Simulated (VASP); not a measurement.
**A VASP study of Te2Pt (Moncheite) (LDA): structure first, properties next**

Aim: relax Te2Pt (Moncheite) with LDA, compute its properties on that cell and hold them against experiment. The steps: relaxing cell and atoms (LDA), second relaxation, density, ELF and potential (LDA), bands along the symmetry lines (LDA), total and projected DOS (LDA), zone-centre phonons (LDA), core-level energies (LDA) and bands along the symmetry lines (LDA + SOC). The start is a cell from a database of measured crystal structures.

Calculated with VASP 6.6.1; LDA; plane waves and PAW (Te, Pt), in the first sound run; inputs show where later runs differ.

**What experiment says.**

“Transport properties of semimetallic transition metal dichalcogenides” (2018, arxiv:1807.08227) reports for PtTe2, trigonal 1T, by single-crystal X-ray diffraction (small single crystal): lattice constant a 4.0257 Å [measurement temperature not stated]; lattice constant c 5.2235 Å [measurement temperature not stated].

“Lorentz-violating type-II Dirac fermions in transition metal dichalcogenide PtTe2” (2016, arxiv:1607.03643) reports for PtTe2, 1T, CdI2-type trigonal, by Raman spectroscopy (self-flux grown single crystal; value given as approximate, 300 K): Raman mode (Eg) about 110 cm⁻¹; Raman mode (A1g) 157 cm⁻¹.

The database entry behind the starting cell differs from later determinations by our own check (about 0.4 % short, ideal inner coordinate), so it need not match the best structure at ambient conditions.

## Step 1: The starting structure

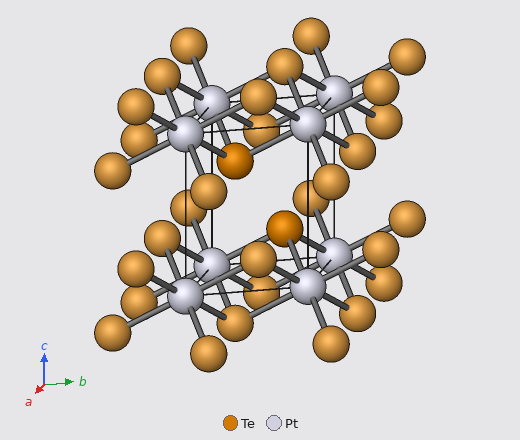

The starting structure, seen slightly off an axis (tellurium orange, platinum light grey). Some periodic images of atoms are drawn too.

As a file:

```xyz
3
Lattice="4.0100 0.0000 0.0000 -2.0050 3.4728 0.0000 0.0000 0.0000 5.2010" Properties=species:S:1:pos:R:3 pbc="T T T"
Te    0.0000    2.3152    1.3002
Te    2.0050    1.1576    3.9007
Pt    0.0000    0.0000    0.0000
```

## Step 2: Relaxing cell and atoms (LDA)

Properties are meant for the cell that this level of theory prefers, so cell and atoms are relaxed first (ISIF = 3) until forces and stress are small; EDIFFG sets the threshold. LDA, the lowest rung, knows the local density alone.

File INCAR:

```
SYSTEM = Te2Pt
PREC = Accurate
ENCUT = 400
EDIFF = 1E-06
NELM = 100
ISMEAR = 0
SIGMA = 0.05
LREAL = .FALSE.
ALGO = Normal
GGA = CA
NBANDS = 17
LASPH = .TRUE.
LORBIT = 11
LWAVE = .FALSE.
LCHARG = .FALSE.
KPAR = 2
IBRION = 2
NSW = 60
ISIF = 3
EDIFFG = -0.01
```

File POSCAR:

```
Te2Pt
1.0
    4.0100000000      0.0000000000      0.0000000000
   -2.0050000000      3.4727618692      0.0000000000
    0.0000000000      0.0000000000      5.2010000000
Te Pt
2 1
Direct
    0.3333333333      0.6666666667      0.2500000000
    0.6666666667      0.3333333333      0.7500000000
    0.0000000000      0.0000000000      0.0000000000
```

File KPOINTS:

```
Automatic mesh
0
Gamma
6 6 4
0 0 0
```

PAW data sets: Te and Pt (LDA family, release 64).

Command:

```console
$ mpirun -np 2 vasp_std
```

The log of the run:

```text
[banner, memory and clock lines left out]
running    2 mpi-ranks, on    1 nodes
 distrk:  each k-point on    1 cores,    2 groups
 distr:  one band on    1 cores,    1 groups

 POSCAR found type information on POSCAR TePt
 POSCAR found :  2 types and       3 ions
 LDA part: xc-table for (Slater(with rela. corr.)+CA(PZ))
 , standard interpolation
 POSCAR, INCAR and KPOINTS ok, starting setup
 FFT: planning ... GRIDC
 FFT: planning ... GRID_SOFT
 FFT: planning ... GRID
 WAVECAR not read
 entering main loop
       N       E                     dE             d eps       ncg     rms          rms(c)
DAV:   1     0.841353748560E+02    0.84135E+02   -0.81306E+03   840   0.885E+02
DAV:   2    -0.136335665760E+02   -0.97769E+02   -0.95483E+02  1049   0.177E+02
DAV:   3    -0.167903374828E+02   -0.31568E+01   -0.31448E+01   954   0.342E+01
DAV:   4    -0.168320841020E+02   -0.41747E-01   -0.41738E-01  1194   0.427E+00
DAV:   5    -0.168325230636E+02   -0.43896E-03   -0.43895E-03   982   0.341E-01    0.143E+01
DAV:   6    -0.164848433363E+02    0.34768E+00   -0.22315E+00   853   0.127E+01    0.890E+00
DAV:   7    -0.163807489168E+02    0.10409E+00   -0.54082E-01   844   0.694E+00    0.382E+00
DAV:   8    -0.163440764591E+02    0.36672E-01   -0.79442E-02   885   0.240E+00    0.814E-01
DAV:   9    -0.163428756789E+02    0.12008E-02   -0.80993E-03   929   0.687E-01    0.352E-01
DAV:  10    -0.163428146615E+02    0.61017E-04   -0.76243E-04   975   0.188E-01    0.839E-02
DAV:  11    -0.163428026576E+02    0.12004E-04   -0.84519E-05   940   0.632E-02    0.524E-02
DAV:  12    -0.163428021107E+02    0.54695E-06   -0.55614E-06   940   0.154E-02
   1 F= -.16342802E+02 E0= -.16342331E+02  d E =-.163428E+02
 curvature:   0.00 expect dE= 0.000E+00 dE for cont linesearch  0.000E+00
 trial: gam= 0.00000 g(F)=  0.467E-01 g(S)=  0.450E-01 ort = 0.000E+00 (trialstep = 0.100E+01)
 search vector abs. value=  0.916E-01
 bond charge predicted
       N       E                     dE             d eps       ncg     rms          rms(c)
DAV:   1    -0.166744122994E+02   -0.33161E+00   -0.66910E+00   854   0.201E+01    0.390E+00
DAV:   2    -0.164214851807E+02    0.25293E+00   -0.18608E+00   868   0.128E+01    0.270E+00
DAV:   3    -0.163422728826E+02    0.79212E-01   -0.24404E-01   840   0.441E+00    0.133E+00
DAV:   4    -0.163308673397E+02    0.11406E-01   -0.30566E-02   849   0.887E-01    0.695E-01
DAV:   5    -0.163286108390E+02    0.22565E-02   -0.85262E-03   948   0.576E-01    0.610E-01
DAV:   6    -0.163286177941E+02   -0.69551E-05   -0.13006E-03   882   0.312E-01    0.229E-01
DAV:   7    -0.163285656491E+02    0.52145E-04   -0.10570E-04   921   0.969E-02    0.107E-01
DAV:   8    -0.163285503493E+02    0.15300E-04   -0.56071E-05   850   0.502E-02    0.358E-02
DAV:   9    -0.163285504421E+02   -0.92799E-07   -0.18251E-06   583   0.930E-03
   2 F= -.16328550E+02 E0= -.16327895E+02  d E =0.142517E-01
[... from here on, the cycles between the ionic steps are left out ...]
   3 F= -.16361664E+02 E0= -.16361160E+02  d E =-.188620E-01
   4 F= -.16373382E+02 E0= -.16372929E+02  d E =-.117175E-01
   5 F= -.16379317E+02 E0= -.16378895E+02  d E =-.176532E-01
   6 F= -.16379387E+02 E0= -.16378985E+02  d E =-.177226E-01
   7 F= -.16381980E+02 E0= -.16381567E+02  d E =-.259381E-02
   8 F= -.16382952E+02 E0= -.16382527E+02  d E =-.356538E-02
   9 F= -.16382968E+02 E0= -.16382542E+02  d E =-.358179E-02
  10 F= -.16382907E+02 E0= -.16382496E+02  d E =0.617721E-04
  11 F= -.16383011E+02 E0= -.16382590E+02  d E =-.426585E-04
 curvature:  -0.27 expect dE=-0.151E-04 dE for cont linesearch -0.757E-07
 trial: gam= 0.39756 g(F)=  0.121E-04 g(S)=  0.436E-04 ort =-0.662E-05 (trialstep = 0.120E+01)
 search vector abs. value=  0.752E-04
 bond charge predicted
       N       E                     dE             d eps       ncg     rms          rms(c)
DAV:   1    -0.163831278238E+02   -0.11678E-03   -0.37296E-03   843   0.426E-01    0.558E-02
DAV:   2    -0.163830604289E+02    0.67395E-04   -0.31144E-04   893   0.152E-01    0.267E-02
DAV:   3    -0.163830457761E+02    0.14653E-04   -0.33558E-05   891   0.507E-02    0.157E-02
DAV:   4    -0.163830418686E+02    0.39075E-05   -0.11513E-05   926   0.201E-02    0.739E-03
DAV:   5    -0.163830415675E+02    0.30108E-06   -0.99538E-07   418   0.731E-03
  12 F= -.16383042E+02 E0= -.16382634E+02  d E =-.304352E-04
 trial-energy change:   -0.000030  1 .order   -0.000031   -0.000063    0.000002
 step:   1.1539(harm=  1.1539)  dis= 0.00127  next Energy=   -16.383042 (dE=-0.307E-04)
 reached required accuracy - stopping structural energy minimisation
```

Run time: 1.9 min. Hardware: 2 MPI ranks of AMD EPYC 7R43, shared host; peak memory 0.26 GiB; 3.8 min of CPU time.

The logs omit lines about the potential files and the build; timing stands in the text.

OUTCAR, selected parts (step 2):

```text
ion  position               nearest neighbor table
   1  0.333  0.667  0.250-   3 2.66   3 2.66   3 2.66   2 3.48   2 3.48   2 3.48   2 3.48   2 3.48
                             2 3.48
   2  0.667  0.333  0.750-   3 2.66   3 2.66   3 2.66   1 3.48   1 3.48   1 3.48   1 3.48   1 3.48
                             1 3.48
   3  0.000  0.000  0.000-   1 2.66   2 2.66   2 2.66   1 2.66   2 2.66   1 2.66

  LATTYP: Found a hexagonal cell.
 ALAT       =     4.0100000000
 C/A-ratio  =     1.2970074813

 Subroutine GETGRP returns: Found 12 space group operations
 (whereof 12 operations were pure point group operations)

The static configuration has the point symmetry D_3d.

 Found     24 irreducible k-points:

   k-points           NKPTS =     24   k-points in BZ     NKDIM =     24   number of bands    NBANDS=     17

   dimension x,y,z NGX =    28 NGY =   28 NGZ =   36
   dimension x,y,z NGXF=    56 NGYF=   56 NGZF=   72

   ENCUT  =  400.0 eV  29.40 Ry    5.42 a.u.   6.54  6.54  8.48*2*pi/ulx,y,z

   NELECT =      22.0000    total number of electrons

 k-points in reciprocal lattice and weights: Automatic mesh
   0.00000000  0.00000000  0.00000000       0.007
   0.16666667  0.00000000  0.00000000       0.042
   0.33333333  0.00000000  0.00000000       0.042
   0.50000000  0.00000000  0.00000000       0.021
   0.16666667  0.16666667  0.00000000       0.042
   0.33333333  0.16666667  0.00000000       0.083
   0.33333333  0.33333333  0.00000000       0.014
   0.00000000  0.00000000  0.25000000       0.014
   0.16666667  0.00000000  0.25000000       0.042
[...]
0.33333333  0.16666667  0.50000000       0.083
   0.33333333  0.33333333  0.50000000       0.014

 average (electrostatic) potential at core
       1 -87.0336       2 -87.0336       3 -65.9549

 E-fermi :   8.9379

 k-point     1 :       0.0000    0.0000    0.0000
  band No.  band energies     occupation
    ...
      6       5.0737      2.00000
      7       5.0737      2.00000
      8       6.2044      2.00000
      9       8.4302      2.00000
     10       8.4302      2.00000
     11       9.8394      0.00000
     12       9.8394      0.00000
     13      10.5342      0.00000
     14      11.4530      0.00000
     15      13.2020      0.00000
    ...

 k-point     2 :       0.1667    0.0000    0.0000
  band No.  band energies     occupation
    ...
      7       4.9482      2.00000
      8       5.7974      2.00000
      9       7.0464      2.00000
     10       7.6173      2.00000
     11       8.6115      2.00000
     12      10.4999      0.00000
     13      10.7914      0.00000
     14      12.7811      0.00000
     15      13.7502      0.00000
     16      15.3552      0.00000
    ...

 k-point     3 :       0.3333    0.0000    0.0000
  band No.  band energies     occupation
    ...
      7       4.8658      2.00000
      8       5.3471      2.00000
      9       6.3023      2.00000
     10       6.4034      2.00000
     11       7.0099      2.00000
     12       9.7883      0.00000
     13      11.2835      0.00000
     14      12.7098      0.00000
     15      14.5243      0.00000
     16      15.0311      0.00000
    ...

  Total       -0.0002853     -0.0002853      0.0080654      0.0000000     -0.0000000     -0.0000000
  in kB       -0.0063858     -0.0063858      0.1805221      0.0000000     -0.0000000     -0.0000000
  external PRESSURE =       0.0559169 kB  Pullay stress =       0.0000000 kB

  energy-cutoff  :      400.00
  volume of cell :       71.58
      direct lattice vectors                 reciprocal lattice vectors
     4.017285237 -0.000000000 -0.000000000     0.248924321  0.143716524  0.000000000
    -2.008642619  3.479071070  0.000000000     0.000000000  0.287433047  0.000000000
    -0.000000000 -0.000000000  5.121666101     0.000000000 -0.000000000  0.195248964

 POSITION                                       TOTAL-FORCE (eV/Angst)
 -----------------------------------------------------------------------------------
     -0.00000      2.31938      1.34373         0.000000      0.000000     -0.000097
      2.00864      1.15969      3.77793        -0.000000     -0.000000      0.000097
     -2.00864      3.47907      0.00000         0.000000      0.000000      0.000000
 -----------------------------------------------------------------------------------
    total drift:                               -0.000000      0.000000      0.000000

  FREE ENERGIE OF THE ION-ELECTRON SYSTEM (eV)
  ---------------------------------------------------
  free  energy   TOTEN  =       -16.3830415675 eV

  energy  without entropy=      -16.3822268033  energy(sigma->0) =      -16.38263419

 reached required accuracy - stopping structural energy minimisation

 total charge
# of ion       s       p       d       tot
------------------------------------------
    1        1.402   1.877   0.080   3.359
    2        1.402   1.877   0.080   3.359
    3        0.683   0.652   8.117   9.452
--------------------------------------------------
tot          3.488   4.406   8.277  16.171

[... 3 further parts left out ...]
```

The k-mesh is coarse for a metal. The run keeps the 12 symmetry operations of its start, so it cannot find a distortion of lower symmetry.

Step by step:

| step | energy less that of the first step (eV) | largest force (eV/Å) | pressure (GPa) | volume (Å³) |
| --- | --- | --- | --- | --- |
| 1 | 0.0000 | 0.6956 | 2.13 | 72.43 |
| 2 | 0.0143 | 0.2037 | -4.44 | 75.84 |
| 3 | -0.0189 | 0.2837 | -0.93 | 73.85 |
| 4 | -0.0306 | 0.1728 | -0.59 | 73.10 |
| 5 | -0.0365 | 0.0066 | 0.01 | 71.99 |
| 6 | -0.0366 | 0.0115 | -0.03 | 72.10 |
| 7 | -0.0392 | 0.0074 | -0.08 | 71.86 |
| 8 | -0.0402 | 0.0276 | -0.09 | 71.62 |
| 9 | -0.0402 | 0.0299 | -0.08 | 71.60 |
| 10 | -0.0401 | 0.0188 | 0.25 | 71.43 |
| 11 | -0.0402 | 0.0112 | 0.06 | 71.53 |
| 12 | -0.0402 | 0.0001 | 0.01 | 71.58 |

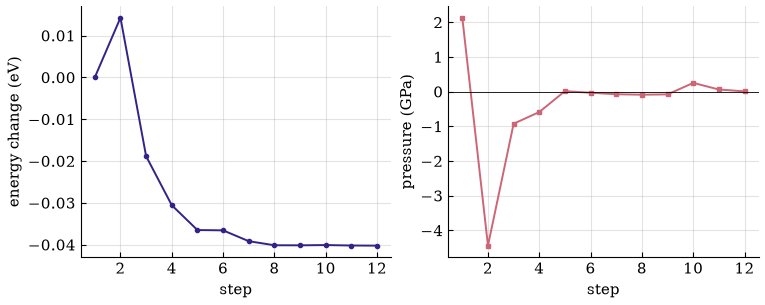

Energy and pressure along the relaxation.

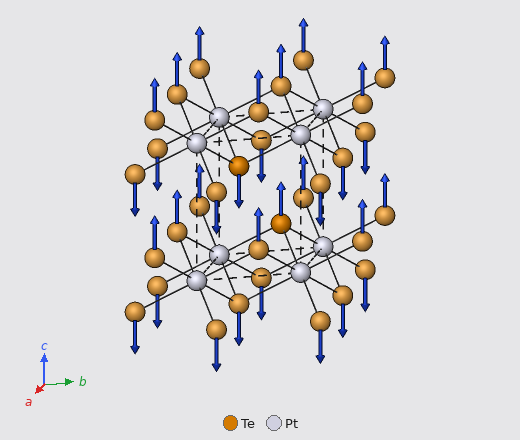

Displacements in the relaxation, exaggerated, measured against the changing cell; the longest in the cell stands for 0.06 Å. Some periodic images of atoms are drawn too.

| conventional cell, symmetrised | before | after | change |
| --- | --- | --- | --- |
| a (Å) | 4.010 | 4.017 | +0.2 % |
| b (Å) | 4.010 | 4.017 | +0.2 % |
| c (Å) | 5.201 | 5.122 | -1.5 % |
| volume (Å³/atom) | 24.14 | 23.86 | -1.2 % |

The atoms that moved most (Å, as changes of fractional coordinates times the final cell):

| atom | dx | dy | dz | length |
| --- | --- | --- | --- | --- |
| Te2 | 0.000 | 0.000 | -0.063 | 0.063 |
| Te1 | 0.000 | 0.000 | 0.063 | 0.063 |

Final coordinates:

```
Te Pt
1.0
     4.01729    0.00000    0.00000
    -2.00864    3.47907    0.00000
     0.00000    0.00000    5.12167
Te Pt
2 1
Direct
  0.33333 0.66667 0.26236
  0.66667 0.33333 0.73764
  0.00000 0.00000 0.00000
```

Numbers from this step:

```
electrons                       : 22
bands                           : 17
irreducible k-points            : 24
symmetry operations             : 12
free energy (TOTEN)             : -16.38 eV
energy at zero smearing         : -16.38 eV
Fermi energy                    : 8.938 eV
pressure                        : 0.005592 GPa
metallic                        : yes
SCF cycles over all ionic steps : 88
```

It ends with forces under 0.001 eV/Å and a pressure of 0.01 GPa. The volume lies -1.2 % from that of the database's start, which holds the thermal and zero-point expansion of its experiment.

## Step 3: Second relaxation

The basis stayed that of the start cell while the cell moved. A rerun from the cell reached resets it; the error of the finite cutoff stays.

INCAR is that of step 2.

File POSCAR:

```
Te2Pt
1.0
    4.0172852372      0.0000000000      0.0000000000
   -2.0086426186      3.4790710697      0.0000000000
    0.0000000000      0.0000000000      5.1216661010
Te Pt
2 1
Direct
    0.3333333333      0.6666666667      0.2623624959
    0.6666666667      0.3333333333      0.7376375041
    0.0000000000      0.0000000000      0.0000000000
```

KPOINTS is that of step 2.

Command:

```console
$ mpirun -np 2 vasp_std
```

The log of the run:

```text
[... set-up lines as in an earlier step ...]
 entering main loop
       N       E                     dE             d eps       ncg     rms          rms(c)
DAV:   1     0.839201934676E+02    0.83920E+02   -0.79599E+03   840   0.882E+02
DAV:   2    -0.133626599807E+02   -0.97283E+02   -0.94752E+02  1044   0.180E+02
DAV:   3    -0.167975714649E+02   -0.34349E+01   -0.34145E+01   965   0.348E+01
DAV:   4    -0.168435290824E+02   -0.45958E-01   -0.45943E-01  1096   0.445E+00
DAV:   5    -0.168441292995E+02   -0.60022E-03   -0.60021E-03  1027   0.404E-01    0.139E+01
DAV:   6    -0.165235036997E+02    0.32063E+00   -0.21365E+00   852   0.123E+01    0.862E+00
DAV:   7    -0.164210015794E+02    0.10250E+00   -0.53861E-01   846   0.699E+00    0.375E+00
DAV:   8    -0.163845358962E+02    0.36466E-01   -0.82820E-02   850   0.240E+00    0.915E-01
DAV:   9    -0.163830536526E+02    0.14822E-02   -0.79290E-03   934   0.681E-01    0.452E-01
DAV:  10    -0.163829118572E+02    0.14180E-03   -0.10383E-03   941   0.202E-01    0.813E-02
DAV:  11    -0.163828973948E+02    0.14462E-04   -0.14554E-04   869   0.782E-02    0.454E-02
DAV:  12    -0.163828991323E+02   -0.17375E-05   -0.83505E-06  1059   0.192E-02    0.324E-02
DAV:  13    -0.163828980773E+02    0.10551E-05   -0.19945E-06   660   0.111E-02    0.764E-03
DAV:  14    -0.163828977047E+02    0.37260E-06   -0.14772E-06   426   0.946E-03
   1 F= -.16382898E+02 E0= -.16382490E+02  d E =-.163829E+02
 curvature:   0.00 expect dE= 0.000E+00 dE for cont linesearch  0.000E+00
 trial: gam= 0.00000 g(F)=  0.143E-08 g(S)=  0.621E-06 ort = 0.000E+00 (trialstep = 0.100E+01)
 search vector abs. value=  0.623E-06
 reached required accuracy - stopping structural energy minimisation
```

Elapsed: 18 s, on 2 MPI ranks; peak memory 0.23 GiB.

From OUTCAR (step 3):

```text
  LATTYP: Found a hexagonal cell.
 ALAT       =     4.0172852372
 C/A-ratio  =     1.2749072567

The static configuration has the point symmetry D_3d.

 Found     24 irreducible k-points:

   ENCUT  =  400.0 eV  29.40 Ry    5.42 a.u.   6.55  6.55  8.35*2*pi/ulx,y,z

   NELECT =      22.0000    total number of electrons

 E-fermi :   8.9378

 k-point     1 :       0.0000    0.0000    0.0000
  band No.  band energies     occupation
    ...
      6       5.0735      2.00000
      7       5.0735      2.00000
      8       6.2043      2.00000
      9       8.4302      2.00000
     10       8.4302      2.00000
     11       9.8393      0.00000
     12       9.8393      0.00000
     13      10.5342      0.00000
     14      11.4529      0.00000
     15      13.2020      0.00000
    ...

 k-point     2 :       0.1667    0.0000    0.0000
  band No.  band energies     occupation
    ...
      7       4.9480      2.00000
      8       5.7973      2.00000
      9       7.0463      2.00000
     10       7.6172      2.00000
     11       8.6114      2.00000
     12      10.4998      0.00000
     13      10.7914      0.00000
     14      12.7810      0.00000
     15      13.7501      0.00000
     16      15.3551      0.00000
    ...

  Total       -0.0002911     -0.0002911      0.0062013      0.0000000      0.0000000      0.0000000
  in kB       -0.0065149     -0.0065149      0.1388000      0.0000000      0.0000000      0.0000000
  external PRESSURE =       0.0419234 kB  Pullay stress =       0.0000000 kB

  energy-cutoff  :      400.00
  volume of cell :       71.58
      direct lattice vectors                 reciprocal lattice vectors
     4.017285237  0.000000000  0.000000000     0.248924321  0.143716524  0.000000000
    -2.008642619  3.479071070  0.000000000     0.000000000  0.287433047  0.000000000
     0.000000000  0.000000000  5.121666101     0.000000000  0.000000000  0.195248964

 POSITION                                       TOTAL-FORCE (eV/Angst)
 -----------------------------------------------------------------------------------
     -0.00000      2.31938      1.34373        -0.000000      0.000000     -0.000122
      2.00864      1.15969      3.77793         0.000000      0.000000      0.000122
      0.00000      0.00000      0.00000         0.000000      0.000000      0.000000
 -----------------------------------------------------------------------------------
    total drift:                                0.000000     -0.000000     -0.000000

  FREE ENERGIE OF THE ION-ELECTRON SYSTEM (eV)
  ---------------------------------------------------
  free  energy   TOTEN  =       -16.3828977047 eV

  energy  without entropy=      -16.3820827957  energy(sigma->0) =      -16.38249025

 total charge
# of ion       s       p       d       tot
------------------------------------------
    1        1.403   1.877   0.080   3.359
    2        1.403   1.877   0.080   3.359
    3        0.683   0.652   8.117   9.452
--------------------------------------------------
tot          3.488   4.406   8.277  16.171

[... 4 parts as in an earlier step ...]

[... 7 further parts left out ...]
```

CONTCAR:

```
Te2Pt
   1.00000000000000
     4.0172852372000003    0.0000000000000000    0.0000000000000000
    -2.0086426186000002    3.4790710696999998    0.0000000000000000
     0.0000000000000000    0.0000000000000000    5.1216661009999997
  Te              Pt
     2     1
Direct
     0.3333333332999970    0.6666666667000030    0.2623624958999997
     0.6666666667000030    0.3333333332999970    0.7376375041000003
     0.0000000000000000    0.0000000000000000    0.0000000000000000
```

Little changed from the start: no atom moved by 0.005 Å and no cell edge by 0.1 %.

This step gave:

```yaml
pressure: 0.004192 GPa
scf_cycles_over_all_ionic_steps: 14
```

It ends with forces under 0.001 eV/Å and a pressure of 0.00 GPa. The volume moved by under 0.01 %: the run met its threshold at the first step.

(Continued in part 2 of 5.)

[Lines on the potential files, build, host, timing and source positions are cut from VASP's logs without a mark.]

[Logs are printed without paths, hosts, clocks, repeated set-up lines and the standing remarks that a program may print on its own settings, such as how far it seeks lower states.]

[Hosts, paths, dates, database ids (printed as entryN), source tags and the programs' standing remarks are cut or masked in the printed files.]

[A measured line is paired with the nearest computed mode of its activity, which favours agreement.]

[In band tables of VASP the shares of atoms and orbitals are scaled to a sum of 1 inside the atoms' spheres.]
